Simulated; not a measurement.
# Charge state −1 of V_Al-O_P in AlP (F-43m), part 2 of 2

Wanted: the geometry of V_Al-O_P at charge −1 in AlP (F-43m), and the states that it brings. We take a cell of 64 host atoms with 1 site emptied and 1 O put on a site of the host.

Plane-wave PAW DFT, HSE06; relaxation and single points of a defect supercell at fixed charge in a uniform background.

So far: The structure; Relaxing the atoms, HSE06.

In doubt: the hybrid run may have settled on a false gap or state (step 2), so the values of those runs are not to be relied on.

### 2. Relaxing the atoms, HSE06 (continued)

Level of this step: plane-wave PAW DFT, HSE06; relaxation of all atoms of a defect supercell at fixed charge in a uniform background.

Relaxation path:

| step | energy less that of the first step (eV) | largest force component (eV/Å) |
| --- | --- | --- |
| 1 | 0.0000 | 1.9539 |
| 2 | -1.9403 | 1.4508 |
| 3 | -3.3888 | 0.6785 |
| 4 | -3.7497 | 0.2616 |
| 5 | -3.7782 | 0.0509 |
| 6 | -3.7811 | 0.0228 |
| 7 | -3.7816 | 0.0068 |

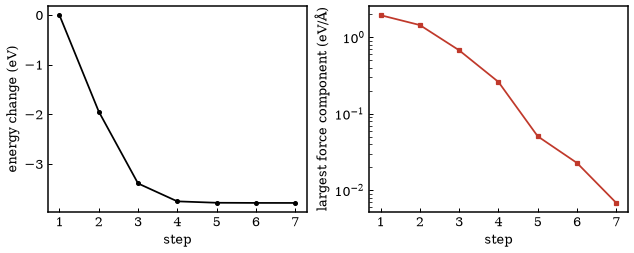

Energy and largest force along the relaxation.

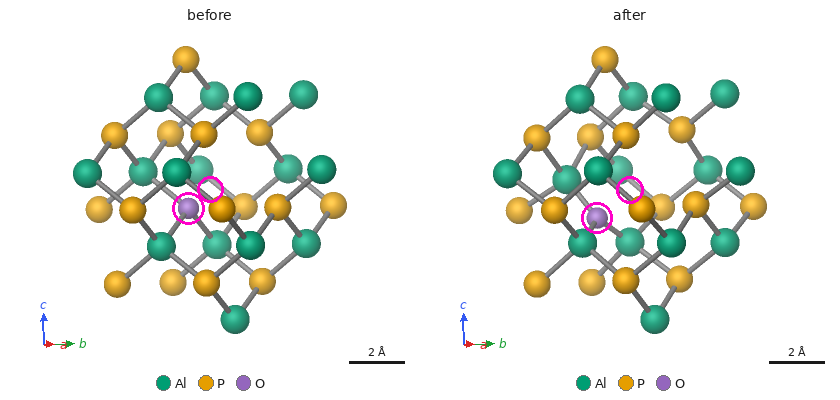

Before and after: the atoms that start within 5 Å of the centre. O8, which moves most, is ringed if it is among them. A ring with no atom in it marks the empty centre.

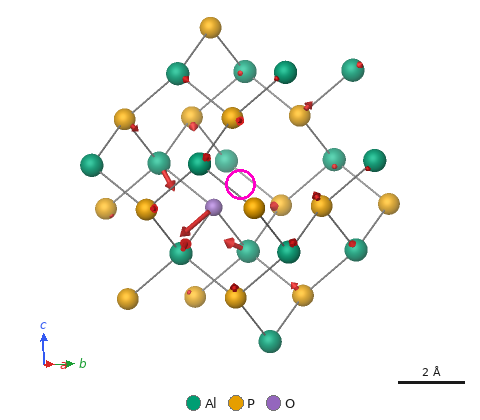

Displacements in the relaxation from the typed sites near the centre, exaggerated; the longest in the cell stands for 0.58 Å. A ring marks the centre wherever it is empty.

The atoms that moved most (Å, from the sites as typed, ahead of the random displacement):

| atom | dx | dy | dz | length |
| --- | --- | --- | --- | --- |
| O8 | -0.328 | -0.338 | 0.339 | 0.580 |
| Al12 | 0.145 | -0.283 | -0.118 | 0.339 |
| Al19 | 0.145 | 0.118 | 0.282 | 0.339 |
| Al34 | -0.260 | 0.132 | -0.131 | 0.320 |
| P31 | -0.028 | 0.110 | -0.109 | 0.157 |
| P21 | 0.109 | -0.009 | 0.109 | 0.154 |
| P14 | 0.109 | -0.108 | 0.009 | 0.154 |
| P53 | -0.095 | 0.111 | 0.036 | 0.151 |

The largest force component ends at 0.0068 eV/Å, within the tolerance of 0.01 eV/Å. The energy fell by 3.78 eV, counted from the randomly displaced start.

Neighbours of the ideal centre at the end:

| atom | distance (Å) |
| --- | --- |
| O8 | 1.763 |
| Al19 | 2.743 |
| Al12 | 2.744 |
| Al34 | 2.747 |
| P53 | 2.867 |
| P46 | 2.868 |
| P31 | 3.138 |
| P21 | 3.899 |
| P14 | 3.900 |
| P38 | 3.910 |
| P37 | 3.911 |
| P23 | 3.913 |
| P15 | 3.914 |
| Al51 | 3.936 |
| Al44 | 3.937 |

### 3. Levels and charges at this geometry

This run also reports how far each state near the gap is spread, and the spin density at the nuclei.

qm1_M1.point/input.yaml

```yaml
crystal:
  checkpoint: "../qm1_M1.relax_smeared.run"
  host: checkpoint
total_charge: -1
basis:
  ecutwfc: 420
  xc_grid: 2
hamiltonian:
  xc: hse06
kpoints:
  mp_grid: { grid: [1, 1, 1] }
magnetization:
  spin_polarized: true
  initial_magnetization: 1
  spin_locking: { lock_magnetization: hard }
scf:
  occupations: { method: fermi_dirac, width: 0.01 }
  max_iter: 100
output:
  forces: true
  eigenvalues: true
  charged_corrections:
    epsilon: 8.28
    static_epsilon: 10.4
    defect_position: [0.4375, 0.4375, 0.4375]
  eigenstates: { localisation: true }
  populations: true
  efg: {}
  write_density: true
  write_potential: true
  volumetric_format: npy
checkpoint:
  read: "../qm1_M1.relax_smeared.run"
  write: "../qm1_M1.point.run"
  compress: false
  write_wavefunctions: false
  write_every: 100000
```

On the command line:

```bash
dft run input.yaml --threads 4 --pin off --max-ram 11304MiB --backend cpu --events-out ev --progress --plain --runs-dir out
```

Numbers of over 12 decimals in the logs are rounded to 6 here.

The log of the run:

```text
[...]
crystal.checkpoint: the structure is that of <dir>, a `relax` run, at its step 7: its result, under hse06 at a charge of -1 e; 63 atoms read, 0 with a starting moment; crystal.structure_sha256 for this input is
[...]
Crystal: 63 atoms, lattice volume = 1309.339 Å³
Basis set: ecut = 420 eV, 25677 PW (Γ), exchange–correlation on 150×150×150 points (8 copies of the dense FFT grid, shifted against one another)
Bands: 191, of which v1, the nominal top of the filled ones, is band 128 counted from 1 (127 counted from 0)
Symmetry: 1 space group operations
[...]
k-points: 1
[...]
Stability of the state it starts from, as read at its close in the collinear treatment: not read, because the functional holds exact exchange (a hybrid, or Hartree-Fock), whose exchange loop this test does not read (fock_operator); its run was given moments
[...]
Frozen-core exchange: fock
[...]
SCF iter   2: F=-40715.502024 eV  HF=-40715.502024 eV  |F-HF|=1.24e-10  |Δ(HF+E_count)|=  8.00e-11  Δρ=8.12e-8 (↑7.65e-8 ↓8.12e-8)  dr2=2.02e-11  dr2_m=7.07e-11  M=1.000 μB ∫|m|=1.183 μB  ethr=1.25e-12 (applied; sched 1.00e-12)  ⟨swp⟩=6.0  Hψ=657  notcnv=0
SCF 1 converged in 2 iterations: F = -40715.502024 eV  dr2 = 2.02e-11
[...]
hybrid outer 1: dexx = +9.891e-12 eV, tail = 1.91e-10 eV
[...]
SCF iter   1: F=—  HF=-40715.502024 eV  |F-HF|=—  |Δ(HF+E_count)|=         —  Δρ=8.32e-8 (↑7.87e-8 ↓8.32e-8)  dr2=3.08e-11  dr2_m=7.45e-11  M=1.000 μB ∫|m|=1.183 μB  β_m=0.30  ethr=2.12e-12 (applied; sched 1.00e-12)  ⟨swp⟩=17.0  Hψ=1112  notcnv=0
SCF iter   2: F=-40715.502024 eV  HF=-40715.502024 eV  |F-HF|=6.55e-11  |Δ(HF+E_count)|=  8.00e-11  Δρ=6.23e-8 (↑5.98e-8 ↓6.23e-8)  dr2=6.85e-12  dr2_m=4.29e-11  M=1.000 μB ∫|m|=1.183 μB  ethr=1.25e-12 (applied; sched 1.00e-12)  ⟨swp⟩=6.0  Hψ=652  notcnv=0
SCF 2 converged in 2 iterations: F = -40715.502024 eV  dr2 = 6.85e-12
[...]
Magnetization: 1.0000 μB (128.0000 up, 127.0000 down)
Absolute magnetization: 1.1869 μB (∫|ρ↑−ρ↓|, with the PAW one-centre terms)
[...]
Per-site moments (μB) at R_I (Å): [(-4.5939219135945734e-6, 0.974061), (0.000172733, 0.975330), (-0.000242426, 0.975143), [... 60 left out ...]
Free energy (F): -40715.502024 eV
[...]
Internal energy: -40715.502024 eV  (E = F + TS)
E sigma→0 (E₀):  -40715.502024 eV
Fermi energy:    5.355176 (↑ 5.687365, ↓ 5.355176) eV
[...]
--- Forces (eV/Å), atoms counted from 1 ---
  atom   1  Al     0.00041440     0.00143026    -0.00260664
  atom   2  Al     0.00196849     0.00086289    -0.00086735
  [... 5 atoms left out ...]
  atom   8  O     -0.00019475    -0.00343058    -0.00447645
  [... 3 atoms left out ...]
  atom  12  Al     0.00055278     0.00619697     0.00148297
  [... 1 atom left out ...]
  atom  14  P      0.00121654    -0.00360189    -0.00495176
  [... 4 atoms left out ...]
  atom  19  Al     0.00184264     0.00126372     0.00004007
  [... 1 atom left out ...]
  atom  21  P      0.00134484     0.00358789     0.00063866
  [... 9 atoms left out ...]
  atom  31  P     -0.00213517     0.00070425    -0.00333705
  [... 2 atoms left out ...]
  atom  34  Al     0.00133408     0.00048393    -0.00030896
  [... 3 atoms left out ...]
  atom  38  P     -0.00053488     0.00167882    -0.00258735
  [... 7 atoms left out ...]
  atom  46  P      0.00106834     0.00230468     0.00447349
  [... 6 atoms left out ...]
  atom  53  P      0.00209893    -0.00479357    -0.00069854
  [... 10 atoms left out ...]
  max |Σ_I F_I| component: 4.16e-5 eV/Å
--- PAW observables at the nuclei: V_zz in 10²¹ V/m², potentials from the cell's mean, atoms counted from 1 ---
  [... 14 lines on atoms farther from the defect left out ...]
  atom   8  O  V_zz =    -8.473769   η = 0.0125   by run symmetry: allowed
            electrostatic potential = -618.942066 V   contact ρ = 2151.487921 e/Å³   contact ρ_s (e/Å³): all electrons -0.000728, valence +0.000314
  [... 6 lines on atoms farther from the defect left out ...]
  atom  12  Al V_zz =    -1.228478   η = 0.6500   by run symmetry: allowed
[...]
atom  14  P  V_zz =    +2.282715   η = 0.3663   by run symmetry: allowed
[...]
atom  19  Al V_zz =    -1.230959   η = 0.6718   by run symmetry: allowed
[...]
atom  21  P  V_zz =    +2.285544   η = 0.3655   by run symmetry: allowed
[...]
atom  31  P  V_zz =   +10.308163   η = 0.0102   by run symmetry: allowed
[...]
atom  34  Al V_zz =    +1.217771   η = 0.9598   by run symmetry: allowed
[...]
atom  38  P  V_zz =    +2.488405   η = 0.1353   by run symmetry: allowed
[...]
atom  46  P  V_zz =    -2.128718   η = 0.3363   by run symmetry: allowed
[...]
atom  53  P  V_zz =    -2.127557   η = 0.3365   by run symmetry: allowed
[...]
--- Charged-cell corrections in eV (Makov–Payne, q = -1.000 e, ε = 8.280 of the electrons, 10.400 with the ions) ---
[...]
E_corr1          = +0.225517  (monopole, q²α_M/2εL)
  F Makov-Payne    = n/a  (the rows are of the electrons' constant alone; dft place-levels tells what screens the charge)
[...]
--- Band table (eV) ---
[...]
--- Löwdin populations: 63 sites ---
  site symbol       q [e]    m [muB]
     0     Al      2.5657    -0.0003
     1     Al      2.5779     0.0004
  [... 5 atoms left out ...]
     7      O      6.8375     0.0005
  [... 3 atoms left out ...]
    11     Al      2.3061    -0.0009
  [... 1 atom left out ...]
    13      P      5.3886     0.0008
  [... 4 atoms left out ...]
    18     Al      2.3064    -0.0009
  [... 1 atom left out ...]
    20      P      5.3886     0.0008
  [... 9 atoms left out ...]
    30      P      5.2058     0.7357
  [... 2 atoms left out ...]
    33     Al      2.3085     0.0009
  [... 3 atoms left out ...]
    37      P      5.3858     0.0004
  [... 7 atoms left out ...]
    45      P      5.4583     0.0652
  [... 6 atoms left out ...]
    52      P      5.4583     0.0649
  [... 10 atoms left out ...]
  spilling = 0.008099 (of n_electrons = 255.000000)
```

Elapsed: 2.8 min, on 4 threads of Arm Neoverse V1, shared host; peak memory 2.7 GiB.

In the SCF lines HF is the Harris–Foulkes energy and dr2 the Hartree energy of the density residual, in eV; the loop may stop once dr2 is under the threshold and the program's other checks hold. Hψ counts applications of the Hamiltonian.

From eigenstates.tsv, first k-point; energies on the run's zero. The participation number counts the atoms that a state is spread over, of 63; bands count from 0.

| spin | band | energy (eV) | occupation | participation | largest share on | share |
| --- | --- | --- | --- | --- | --- | --- |
| down | 121 | 3.648 | 1.00 | 9.1 | P53 | 0.22 |
| down | 122 | 3.740 | 1.00 | 14.1 | P46 | 0.14 |
| down | 123 | 4.194 | 1.00 | 41.4 | P40 | 0.05 |
| down | 124 | 4.227 | 1.00 | 41.5 | P40 | 0.04 |
| down | 125 | 4.333 | 1.00 | 45.7 | P46 | 0.04 |
| down | 126 | 4.971 | 1.00 | 5.8 | P46 | 0.28 |
| down | 127 | 5.740 | 0.00 | 3.5 | P31 | 0.52 |
| down | 128 | 6.533 | 0.00 | 50.2 | Al34 | 0.04 |
| down | 129 | 6.628 | 0.00 | 57.2 | Al11 | 0.03 |
| down | 130 | 6.665 | 0.00 | 57.1 | Al1 | 0.03 |
| down | 131 | 7.186 | 0.00 | 42.3 | O8 | 0.05 |
| up | 122 | 3.723 | 1.00 | 14.3 | P46 | 0.14 |
| up | 123 | 4.073 | 1.00 | 25.3 | P31 | 0.10 |
| up | 124 | 4.172 | 1.00 | 40.6 | P40 | 0.05 |
| up | 125 | 4.319 | 1.00 | 45.5 | P46 | 0.04 |
| up | 126 | 4.452 | 1.00 | 17.2 | P31 | 0.15 |
| up | 127 | 4.848 | 1.00 | 6.1 | P46 | 0.28 |
| up | 128 | 6.526 | 0.00 | 50.2 | Al34 | 0.04 |
| up | 129 | 6.618 | 0.00 | 57.1 | Al11 | 0.03 |
| up | 130 | 6.660 | 0.00 | 57.1 | Al1 | 0.03 |
| up | 131 | 7.182 | 0.00 | 42.3 | O8 | 0.05 |
| up | 132 | 7.611 | 0.00 | 59.3 | Al36 | 0.02 |

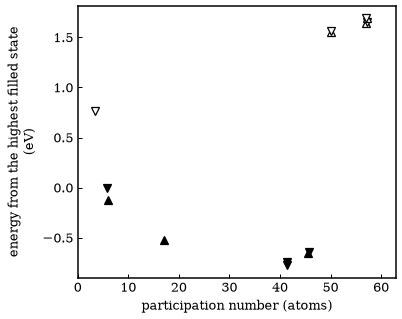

States next to the filling edge at the first k-point: energy against spread. Filled marks are occupied, open marks empty; triangles up and down are the spins.

Under HSE06 at the zone centre alone, the highest filled state is spin down, spread over 6 of 63 atoms, and the lowest empty one, 0.77 eV above it, is spin down, spread over 4 of 63 atoms.

Valence electrons by atom (Löwdin), nearest atoms first, with the excess over far atoms of the same element, which can also hold differences between inequivalent host sites (the log counts sites from 0):

| atom | distance from the centre (Å) | electrons | excess |
| --- | --- | --- | --- |
| O8 | 1.76 | 6.838 | - |
| Al19 | 2.74 | 2.306 | -0.266 |
| Al12 | 2.74 | 2.306 | -0.266 |
| Al34 | 2.75 | 2.308 | -0.264 |
| P53 | 2.87 | 5.458 | 0.074 |
| P46 | 2.87 | 5.458 | 0.074 |
| P31 | 3.14 | 5.206 | -0.179 |
| P21 | 3.90 | 5.389 | 0.004 |

The largest moments in the atoms' spheres: P31 0.34, P46 0.03, P53 0.03, P30 0.02, P29 0.02, P32 0.02 μB.

Isotropic hyperfine couplings from the contact spin densities (Fermi contact term with core polarisation, no dipolar part), the largest:

| atom | isotope | distance from the centre (Å) | contact spin density (e/Å³) | A (MHz) |
| --- | --- | --- | --- | --- |
| P31 | 31P | 3.14 | 1.22 | 328.5 |
| P46 | 31P | 2.87 | 0.349 | 93.8 |
| P53 | 31P | 2.87 | 0.348 | 93.3 |
| P29 | 31P | 6.21 | 0.104 | 28.0 |
| P30 | 31P | 6.21 | 0.104 | 28.0 |
| P32 | 31P | 6.83 | 0.0984 | 26.4 |
| Al28 | 27Al | 4.01 | -0.117 | -20.3 |
| Al27 | 27Al | 4.01 | -0.117 | -20.3 |
| Al57 | 27Al | 4.95 | -0.116 | -20.1 |
| Al42 | 27Al | 3.99 | -0.0193 | -3.3 |

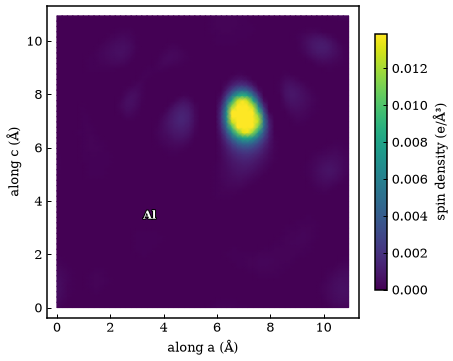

Spin density in the ac plane at fractional y = 0.438, through the centre, with atoms of Al within 0.45 Å of it.

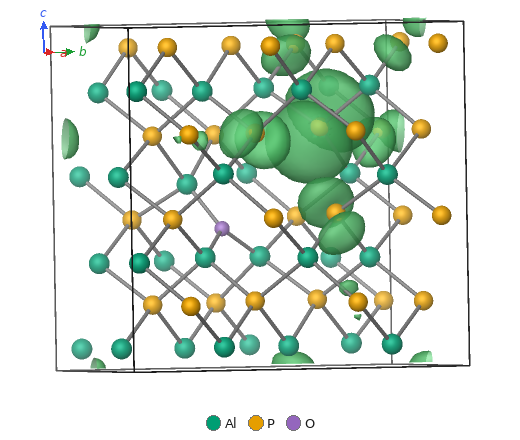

Surface of spin density = 0.0067 e/Å³, which holds about 70 % of the integral of its size. Bonds to atoms that aren't drawn are left out.

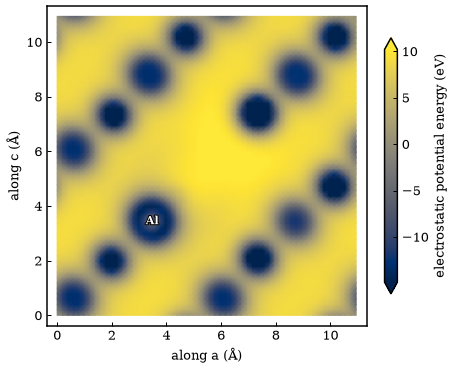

Electrostatic potential energy in the ac plane at fractional y = 0.438, through the centre, with atoms of Al within 0.45 Å of it. With pseudopotentials it is smooth inside the atoms' cores, unlike the true potential.

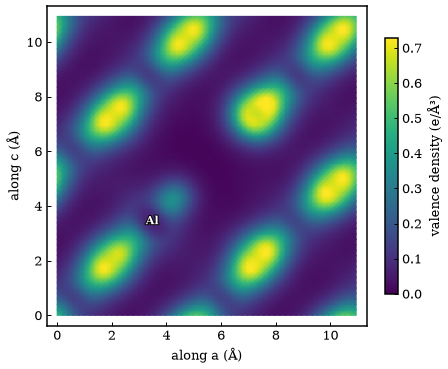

Valence density in the ac plane at fractional y = 0.438, through the centre, with atoms of Al within 0.45 Å of it. It is the smooth field of the valence electrons, not physical close to the nuclei.

From the caveats of place-levels on the HSE06 run of this state at the zone centre alone, each cut to its opening words:

- charge −1 (1 μB): its energy less the host's errs by more the larger the cell: their exchange is not summed between the same points
- charge −1 (1 μB): how wide its charge is, is not read beside other atoms or cores, and a band state would take no correction
- charge −1 (1 μB): its only k-point is the zone centre, where a defect's energies can be off by tenths of an eV or more
- charge −1 (1 μB): its displacements don't fall off away from the defect: farther atoms stand 0.023 Å off the host's places
- charge −1 (1 μB): flagged: stability check not made

### 4. Results

```yaml
charge: −1
total_moment: 1.00 μB, locked in the input
energy_gained_in_the_first_finished_relaxation_of_this_state_as_set_up: 3.78 eV, from the randomly displaced start
largest_displacement_from_the_ideal_sites: 0.58 Å
atoms_nearest_to_the_centre: O 1.76, Al 2.74, Al 2.74, Al 2.75, P 2.87, P 2.87 Å
highest_filled_state_at_the_first_k_point: spin down, spread over 6 of 63 atoms
lowest_empty_state_at_the_first_k_point: 0.77 eV above it, spin down, spread over 4 of 63 atoms
largest_contact_hyperfine_coupling: 328 MHz (31P, P31)
```

In words: At charge −1 the cell relaxes by 3.78 eV from its start (a figure that depends in part on that start) in its first finished relaxation; after the last one (HSE06) atoms stand up to 0.58 Å from the ideal sites; at the first k-point the highest filled state is spread over 6 of 63 atoms and the lowest empty one lies 0.77 eV above it. place-levels (HSE06) holds charge −1 at 1 μB. The energy fell by 3.782 eV from the randomly displaced start; against the sites as typed, O8 ends farthest off, by 0.58 Å. Limits: sampling at the zone centre alone can move energies of charged and open-shell states by tenths of an eV or more in cells of this size.

[Logs are printed without paths, hosts, clocks, repeated set-up lines and the standing remarks that a program may print on its own settings, such as how far it seeks lower states.]

[Hosts, paths, dates, database ids (printed as entryN), source tags and the programs' standing remarks are cut or masked in the printed files.]

[A defect's name tells the site on which it was built; relaxed atoms can leave that site.]

[For some hosts the program warned that the k-mesh of the response run may be too coarse for force constants and the static dielectric constant; such warnings are not shown here.]
